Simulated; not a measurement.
# ScAl2 with Si on a Al site: unfolded bands

How much of the parent's band structure survives the defect in ScAl2 with Si on a Al site?

Method: DFT, PBEsol, plane-wave PAW, default files, scalar-relativistic.

### Step 1. The host crystal

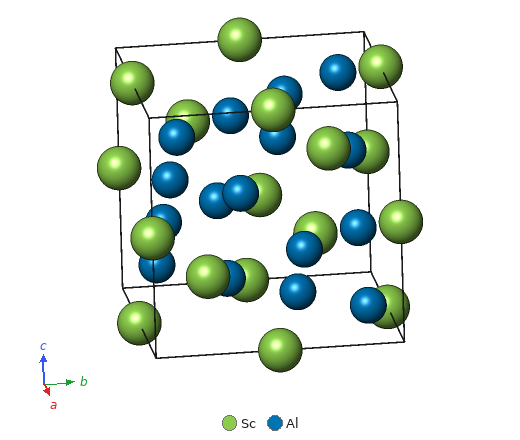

Start, viewed slightly off an axis; scandium green, aluminium blue. This picture shows the conventional cell, with its axes. Some periodic images of atoms are drawn too.

### Step 2. The host crystal

The perfect host is the reference for the supercell.

File input.yaml:

```yaml
crystal:
  lattice:
    - [0.0, 3.7776526849, 3.7776526849]
    - [3.7776526849, 0.0, 3.7776526849]
    - [3.7776526849, 3.7776526849, 0.0]
  atoms:
    - { symbol: Sc, position: [0.25, 0.25, 0.25] }
    - { symbol: Sc, position: [0.0, 0.0, 0.0] }
    - { symbol: Al, position: [0.625, 0.625, 0.125] }
    - { symbol: Al, position: [0.625, 0.125, 0.625] }
    - { symbol: Al, position: [0.125, 0.625, 0.625] }
    - { symbol: Al, position: [0.625, 0.625, 0.625] }
kpoints:
  mp_grid: { grid: [6, 6, 6] }
scf:
  occupations: { method: fermi_dirac, width: 0.05 }
  n_extra_bands: 4
hamiltonian:
  xc: pbesol
  pseudopotentials: { kind: paw }
output:
  forces: true
  stress: true
```

On the command line:

```
$ dft run input.yaml --threads 2 --pin off --max-ram 6144MiB --backend cpu --events-out ev --progress --plain --runs-dir out
```

Numbers of over 12 decimals in the logs are rounded to 6 here.

The program printed:

```text
scf.n_extra_bands = 4 over 17 filled bands (N_el = 34.0): the run solves 21 bands
Engine: dft, aarch64-unknown-linux-gnu
Pseudopotentials: kind: paw
Pseudopotential: Sc, paw, valence charge 11, recommended cutoff 420 eV (normal), Sc.paw
Pseudopotential: Al, paw, valence charge 3, recommended cutoff 420 eV (normal), Al.paw
Functional definition: PBEsol
  exchange = pbesol_x
  correlation = pbesol_c
Crystal: 6 atoms, lattice volume = 107.819 Å³
Basis set: ecut = 420 eV, 2085 PW (Γ), exchange–correlation on 72×72×72 points (8 copies of the dense FFT grid, shifted against one another)
Bands: 21, of which v1, the nominal top of the filled ones, is band 17 counted from 1 (16 counted from 0)
Symmetry: 48 space group operations
Space group: Fd-3m (ITA 227), of the structure as read, at distance tolerance 4.8e-5 Å
k-points: 16 of 216
Non-local potential: Sc, projectors of the file, l = 0: 3, l = 1: 2, l = 2: 3, l = 3: 1
Non-local potential: Al, projectors of the file, l = 0: 2, l = 1: 2, l = 2: 1
PAW form: soft (Blöchl's): semilocal exchange-correlation on the pseudo side does not see the compensation charge
PAW frozen core: Sc, regenerated for the run's functional, and the local potential with it (the file was generated under x = pbe(κ = 0.804, μ = 0.219515), c = pbe(β = 0.066725))
PAW frozen core: Al, regenerated for the run's functional, and the local potential with it (the file was generated under x = pbe(κ = 0.804, μ = 0.219515), c = pbe(β = 0.066725))
PAW one-centre angular grid: Sc, 590 points (default); XC on 64 Gauss nodes
PAW one-centre angular grid: Al, 110 points (default); XC on 64 Gauss nodes
Initial density: superposition of atomic densities (neutral atoms: chi_scale 0, normalization atom), corrected by the library's trained network
Initial wavefunctions: pseudopotential atomic-orbital guess
Functional: x = pbesol(κ = 0.804, μ = 0.123457), c = pbesol(β = 0.046)
SCF iter   1: F=—  HF=-6323.904863 eV  |F-HF|=—  |Δ(HF+E_count)|=         —  Δρ=3.38e-3  dr2=1.42e-2  ethr=1.77e-3  ⟨swp⟩=6.1  Hψ=1771  notcnv=0
preconditioner: auto → Kerker (q_TF=auto, 2.251 Å⁻¹)  [metal: Δε(μ)=0.087 eV  Ē_g=4.605 eV  σ=0.050 eV  W_gap=0.41  n_scr=14 (ndim 8)  ℏωp=15.2 eV  f_vac=0.000  D(μ)=3.02/eV (n_scr^D=14)]
SCF iter   2: F=—  HF=-6323.901756 eV  |F-HF|=—  |Δ(HF+E_count)|=   3.11e-3  Δρ=1.03e-3  dr2=8.29e-4  ethr=4.17e-5  ⟨swp⟩=3.1  Hψ=798  notcnv=0
SCF iter   3: F=—  HF=-6323.901711 eV  |F-HF|=—  |Δ(HF+E_count)|=   4.46e-5  Δρ=5.19e-4  dr2=2.77e-4  ethr=2.44e-6  ⟨swp⟩=1.9  Hψ=377  notcnv=0
SCF iter   4: F=—  HF=-6323.901699 eV  |F-HF|=—  |Δ(HF+E_count)|=   1.26e-5  Δρ=8.90e-5  dr2=8.50e-6  ethr=8.16e-7  ⟨swp⟩=1.9  Hψ=474  notcnv=0
SCF iter   5: F=—  HF=-6323.901726 eV  |F-HF|=—  |Δ(HF+E_count)|=   2.76e-5  Δρ=1.30e-5  dr2=1.89e-7  ethr=2.50e-8  ⟨swp⟩=1.0  Hψ=336  notcnv=0
SCF iter   6: F=-6323.901726 eV  HF=-6323.901726 eV  |F-HF|=1.44e-9  |Δ(HF+E_count)|=   1.75e-8  Δρ=2.00e-6  dr2=4.60e-9  ethr=2.94e-10  ⟨swp⟩=3.7  Hψ=973  notcnv=0
SCF 1 converged in 6 iterations: F = -6323.901726 eV  dr2 = 4.60e-9
  greatest PAW one-centre occupation: 0.998 electrons in one spin orbital (limit 2), on the Sc atom at site 1 (counted from 0), in its partial waves of l = 0
SCF converged after 6 iterations
Free energy (F): -6323.901726 eV
Harris-Foulkes:  -6323.901726 eV  (|F-HF|=1.44e-9)
Internal energy: -6323.876002 eV  (E = F + TS)
E sigma→0 (E₀):  -6323.888864 eV
Entropy (-TS):   -0.025724 eV (-4.287 meV/atom)
Fermi energy:    8.933386 eV
--- Per-component energies (eV) ---
  E_band       = -287.704866
  E_kinetic    = 616.433657
  E_local      = -1952.116459  (includes V_loc(G=0)·N_el)
  E_nonlocal   = 209.763487
  E_hartree    = 730.722848
  E_xc         = -366.020170
  E_vxc        = -375.956472  (∫ρ·V_xc dr)
  E_paw        = -3683.913708  (= ΣΔE_a)
  E_vpaw       = -247.273379  (= ΣTr[D̂ρ^β])
  E_aug_tail   = 0.000010  (compensation charges beyond the density's cutoff)
  E_ewald      = -1879.080273
  E_core_change = 0.334606  (= ΣΔE_core)
  E_smearing   = -0.025724  (= −TS)
  E_closure    = -0.000000  (closes the sum)
  Σ components = -6323.901726   (vs F -6323.901726, Δ=0.00e0)
--- Forces (eV/Å), atoms counted from 1 ---
  atom   1  Sc     0.00000000     0.00000000     0.00000000
  atom   2  Sc     0.00000000    -0.00000000     0.00000000
  atom   3  Al     0.00000000    -0.00000000     0.00000000
  atom   4  Al     0.00000000    -0.00000000    -0.00000000
  atom   5  Al     0.00000000    -0.00000000    -0.00000000
  atom   6  Al     0.00000000    -0.00000000    -0.00000000
  max |Σ_I F_I| component: 1.85e-17 eV/Å
--- Stress (GPa, compression-positive) ---
       -1.027190      -0.000000       0.000000
        0.000000      -1.027190       0.000000
        0.000000       0.000000      -1.027190
  P = ⅓ Tr σ = -1.0272 GPa (-10.272 kbar)
```

It took 2 s on 2 threads of Arm Neoverse N1, shared host; peak memory 0.36 GiB.

Numbers from this step:

| Item | Value |
| --- | --- |
| free energy | -6323.9017 eV |
| energy at zero smearing | -6323.8889 eV |
| smearing term TS | 0.02572 eV |
| Fermi energy | 8.933 eV |
| symmetry operations | 48 |
| pressure | -1.027 GPa |

The run ends at a pressure of -1.03 GPa.

### Step 3. Relaxation

System of this step: Sc8Al15Si. The cell holds 24 atoms: 8 Sc, 15 Al and 1 Si. Cell: a = 7.555 Å, b = 7.555 Å, c = 7.555 Å, α = 90.0°, β = 90.0°, γ = 90.0°. It derives from ScAl2. How the cell was made: dopant; site: Al; dopant: Si. Nearest the centre at fractional (0.125, 0.125, 0.625): Si22 at 0.00 Å, Al9 at 2.67 Å, Al19 at 2.67 Å, Al16 at 2.67 Å, Al18 at 2.67 Å, Al14 at 2.67 Å, Al10 at 2.67 Å, Sc1 at 3.13 Å.

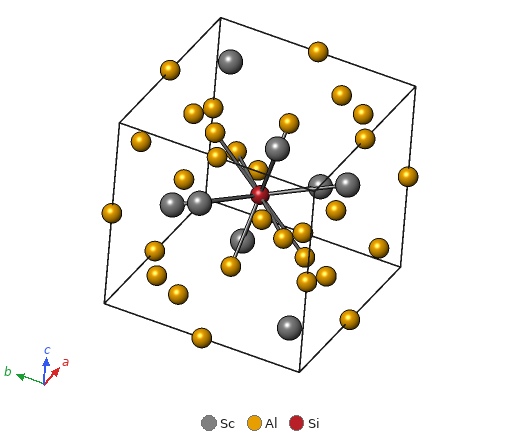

The cell of this step (scandium grey, aluminium orange, silicon red). Some periodic images of atoms are drawn too.

Atoms near a foreign or missing neighbour move off the ideal sites, so they are relaxed first.

File input.yaml:

```yaml
crystal:
  lattice:
    - [7.5553053698, 0.0, 0.0]
    - [0.0, 7.5553053698, 0.0]
    - [0.0, 0.0, 7.5553053698]
  atoms:
    - { symbol: Sc, position: [0.25, 0.25, 0.25] }
    - { symbol: Sc, position: [0.75, 0.75, 0.25] }
    - { symbol: Sc, position: [0.75, 0.25, 0.75] }
    - { symbol: Sc, position: [0.25, 0.75, 0.75] }
    - { symbol: Sc, position: [0.0, 0.0, 0.0] }
    - { symbol: Sc, position: [0.5, 0.5, 0.0] }
    - { symbol: Sc, position: [0.5, 0.0, 0.5] }
    - { symbol: Sc, position: [0.0, 0.5, 0.5] }
    - { symbol: Al, position: [0.375, 0.375, 0.625] }
    - { symbol: Al, position: [0.875, 0.875, 0.625] }
    - { symbol: Al, position: [0.875, 0.375, 0.125] }
    - { symbol: Al, position: [0.375, 0.875, 0.125] }
    - { symbol: Al, position: [0.375, 0.625, 0.375] }
    - { symbol: Al, position: [0.875, 0.125, 0.375] }
    - { symbol: Al, position: [0.875, 0.625, 0.875] }
    - { symbol: Al, position: [0.375, 0.125, 0.875] }
    - { symbol: Al, position: [0.625, 0.375, 0.375] }
    - { symbol: Al, position: [0.125, 0.875, 0.375] }
    - { symbol: Al, position: [0.125, 0.375, 0.875] }
    - { symbol: Al, position: [0.625, 0.875, 0.875] }
    - { symbol: Al, position: [0.625, 0.625, 0.625] }
    - { symbol: Si, position: [0.125, 0.125, 0.625] }
    - { symbol: Al, position: [0.125, 0.625, 0.125] }
    - { symbol: Al, position: [0.625, 0.125, 0.125] }
kpoints:
  mp_grid: { grid: [4, 4, 4] }
scf:
  occupations: { method: fermi_dirac, width: 0.05 }
  n_extra_bands: 25
hamiltonian:
  xc: pbesol
  pseudopotentials: { kind: paw }
output:
  forces: true
relax:
  f_tol: 0.04
  max_steps: 40
```

The program printed:

```text
[...]
Crystal: 24 atoms, lattice volume = 431.277 Å³
Basis set: ecut = 420 eV, 8385 PW (Γ), exchange–correlation on 108×108×108 points (8 copies of the dense FFT grid, shifted against one another)
Bands: 94, of which v1, the nominal top of the filled ones, is band 69 counted from 1 (68 counted from 0)
Symmetry: 12 space group operations
[...]
k-points: 13 of 64
[...]
SCF iter   1: F=—  HF=-25392.684120 eV  |F-HF|=—  |Δ(HF+E_count)|=         —  Δρ=3.14e-3  dr2=4.58e-2  ethr=1.77e-3  ⟨swp⟩=6.6  Hψ=5697  notcnv=0  defer=3
[...]
SCF iter   6: F=-25392.676629 eV  HF=-25392.676629 eV  |F-HF|=2.87e-8  |Δ(HF+E_count)|=   1.51e-7  Δρ=3.38e-6  dr2=4.52e-8  ethr=7.02e-10  ⟨swp⟩=1.5  Hψ=3102  notcnv=0
SCF 1 converged in 6 iterations: F = -25392.676629 eV  dr2 = 4.52e-8
[...]
relax step   1: F+E_penalty+E_count = -25392.67662935 eV  Δ(F+E_penalty+E_count) = +0.000e0 eV  max|allowed force component| = 7.859e-2 eV/Å  Δτ_max = 0.0000 Å  (6 SCF iters, dr2 threshold 4.00e-5 eV, accepted)
[...]
iter 1 solved again at ethr=1.19e-4 eV; its pass at ethr=3.10e-3 eV (dr2=1.64e-1 eV) is discarded
[...]
SCF iter   6: F=-25392.680276 eV  HF=-25392.680276 eV  |F-HF|=4.45e-8  |Δ(HF+E_count)|=   2.04e-7  Δρ=3.11e-6  dr2=7.10e-8  ethr=7.30e-11  ⟨swp⟩=4.1  Hψ=3516  notcnv=0
SCF 2 converged in 6 iterations: F = -25392.680276 eV  dr2 = 7.10e-8
relax step   2: F+E_penalty+E_count = -25392.68027590 eV  Δ(F+E_penalty+E_count) = -3.647e-3 eV  max|allowed force component| = 6.850e-2 eV/Å  Δτ_max = 0.0371 Å  (6 SCF iters, accepted)
SCF iter   1: F=—  HF=-25392.689325 eV  |F-HF|=—  |Δ(HF+E_count)|=         —  Δρ=9.91e-4  dr2=2.98e-2  ethr=2.72e-4  ⟨swp⟩=2.4  Hψ=1895  notcnv=0  defer=115
[...]
SCF iter   6: F=-25392.686313 eV  HF=-25392.686313 eV  |F-HF|=5.74e-9  |Δ(HF+E_count)|=   4.38e-8  Δρ=1.31e-6  dr2=1.12e-8  ethr=7.30e-11  ⟨swp⟩=3.9  Hψ=3184  notcnv=0
SCF 3 converged in 6 iterations: F = -25392.686313 eV  dr2 = 1.12e-8
relax step   3: F+E_penalty+E_count = -25392.68631307 eV  Δ(F+E_penalty+E_count) = -6.037e-3 eV  max|allowed force component| = 2.740e-3 eV/Å  Δτ_max = 0.0179 Å  (6 SCF iters, accepted)
SCF converged after 6 iterations
Free energy (F): -25392.686313 eV
[...]
Internal energy: -25392.564358 eV  (E = F + TS)
E sigma→0 (E₀):  -25392.625336 eV
Entropy (-TS):   -0.121955 eV (-5.081 meV/atom)
Fermi energy:    9.021445 eV
[...]
--- Forces (eV/Å), atoms counted from 1 ---
  atom   1  Sc     0.00064572     0.00064572    -0.00130088
  atom   2  Sc     0.00071853     0.00071853     0.00071853
  atom   3  Sc    -0.00130088     0.00064572     0.00064572
  atom   4  Sc     0.00064572    -0.00130088     0.00064572
  atom   5  Sc    -0.00064572    -0.00064572     0.00130088
  atom   6  Sc    -0.00071853    -0.00071853    -0.00071853
  atom   7  Sc     0.00130088    -0.00064572    -0.00064572
  atom   8  Sc    -0.00064572     0.00130088    -0.00064572
  atom   9  Al    -0.00151040    -0.00151040     0.00005822
  atom  10  Al     0.00151040     0.00151040    -0.00005822
  atom  11  Al     0.00274027    -0.00274027     0.00000000
  atom  12  Al    -0.00274027     0.00274027    -0.00000000
  atom  13  Al    -0.00274027     0.00000000     0.00274027
  atom  14  Al     0.00151040    -0.00005822     0.00151040
  atom  15  Al     0.00274027     0.00000000    -0.00274027
  atom  16  Al    -0.00151040     0.00005822    -0.00151040
  atom  17  Al     0.00000000    -0.00274027     0.00274027
  atom  18  Al    -0.00005822     0.00151040     0.00151040
  atom  19  Al     0.00005822    -0.00151040    -0.00151040
  atom  20  Al     0.00000000     0.00274027    -0.00274027
  atom  21  Al    -0.00000000     0.00000000     0.00000000
  atom  22  Si     0.00000000     0.00000000    -0.00000000
  atom  23  Al    -0.00000000    -0.00000000    -0.00000000
  atom  24  Al     0.00000000    -0.00000000    -0.00000000
  max |Σ_I F_I| component: 2.53e-18 eV/Å
--- Relaxed structure (3 steps of the walk, 3 accepted, 0 SCFs on fresh bases) ---
  F+E_penalty+E_count = -25392.68631307 eV   max|allowed force component| = 2.740e-3 eV/Å
  atoms:
    - { symbol: Sc, position: [0.248714, 0.248714, 0.251788] }
    - { symbol: Sc, position: [0.749960, 0.749960, 0.249960] }
    - { symbol: Sc, position: [0.751788, 0.248714, 0.748714] }
    - { symbol: Sc, position: [0.248714, 0.751788, 0.748714] }
    - { symbol: Sc, position: [0.0012858, 0.0012858, -0.00178795] }
    - { symbol: Sc, position: [0.500040, 0.500040, 3.9558607934978776e-5] }
    - { symbol: Sc, position: [0.498212, 0.0012858, 0.501286] }
    - { symbol: Sc, position: [0.0012858, 0.498212, 0.501286] }
    - { symbol: Al, position: [0.374495, 0.374495, 0.625408] }
    - { symbol: Al, position: [0.875505, 0.875505, 0.624592] }
    - { symbol: Al, position: [0.875700, 0.374300, 0.125000] }
    - { symbol: Al, position: [0.374300, 0.875700, 0.125000] }
    - { symbol: Al, position: [0.374300, 0.625000, 0.375700] }
    - { symbol: Al, position: [0.875505, 0.124592, 0.375505] }
    - { symbol: Al, position: [0.875700, 0.625000, 0.874300] }
    - { symbol: Al, position: [0.374495, 0.125408, 0.874495] }
    - { symbol: Al, position: [0.625000, 0.374300, 0.375700] }
    - { symbol: Al, position: [0.124592, 0.875505, 0.375505] }
    - { symbol: Al, position: [0.125408, 0.374495, 0.874495] }
    - { symbol: Al, position: [0.625000, 0.875700, 0.874300] }
    - { symbol: Al, position: [0.625000, 0.625000, 0.625000] }
    - { symbol: Si, position: [0.125000, 0.125000, 0.625000] }
    - { symbol: Al, position: [0.125000, 0.625000, 0.125000] }
    - { symbol: Al, position: [0.625000, 0.125000, 0.125000] }
```

Wall time 86 s (2 threads); peak memory 1.1 GiB; 2.8 min of CPU time.

This run has no spin polarisation although its electron count is odd.

Relaxation path:

```tsv
step	energy less that of the first step (eV)	largest force component (eV/Å)
1	0.0000	0.0786
2	-0.0036	0.0685
3	-0.0097	0.0027
```

The run keeps the 12 symmetry operations that it works with, so distortions that break them were not tested.

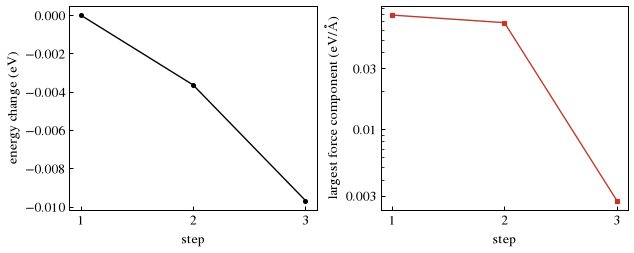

Energy and largest force along the relaxation.

The atoms that moved most (Å):

```tsv
atom	dx	dy	dz	length
Sc5	0.010	0.010	-0.014	0.019
Sc1	-0.010	-0.010	0.014	0.019
Sc3	0.014	-0.010	-0.010	0.019
Sc4	-0.010	0.014	-0.010	0.019
Sc8	0.010	-0.014	0.010	0.019
Sc7	-0.014	0.010	0.010	0.019
Al17	0.000	-0.005	0.005	0.007
Al13	-0.005	0.000	0.005	0.007
```

Numbers from this step:

```yaml
free_energy: -25392.6863 eV
energy_at_zero_smearing: -25392.6253 eV
smearing_term_ts: 0.1220 eV
fermi_energy: 9.021 eV
symmetry_operations: 12
```

The relaxation ends 0.4 meV an atom lower, with a largest force component of 0.0027 eV/Å.

(Continued in part 2 of 2.)

[Logs are printed without paths, hosts, clocks, repeated set-up lines and the standing remarks that a program may print on its own settings, such as how far it seeks lower states.]

[Hosts, paths, dates, database ids (printed as entryN), source tags and the programs' standing remarks are cut or masked in the printed files.]

[Maps of the electrostatic potential energy from the program leave out the sawtooth potential of an applied field or a dipole correction, so their vacuum need not be flat; work functions include it.]
